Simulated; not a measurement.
# Which axis? Three views of ZnCu₂SiTe₄

ZnCu₂SiTe₄, tetragonal, space group I4̄2m (No. 121); a = 5.940 Å and c = 11.781 Å. This is the relaxed structure, by PBEsol.

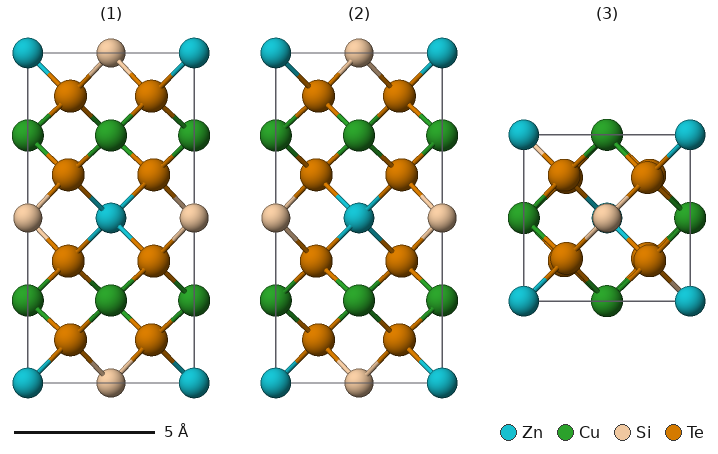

## Questions

1. Which panel looks down c?

## Answers

1. Panel (3). Down c the outline of a tetragonal cell is a square, 5.94 Å on a side. The other two show rectangles of 5.94 by 11.78 Å.

Atoms that lie behind one another merge in such a view: the 31 balls drawn show at 23 places down a, 23 places down b and 16 places down c.

The structure is taken as given: this run doesn't tell whether it is the form that the compound takes at room conditions.

Measured cost: 2 min on 4 threads of Arm Neoverse V1, shared host (cell relaxation, PBEsol, ZnCu2SiTe4, 8 atoms, k-mesh 8×8×8, cutoff 420 eV).
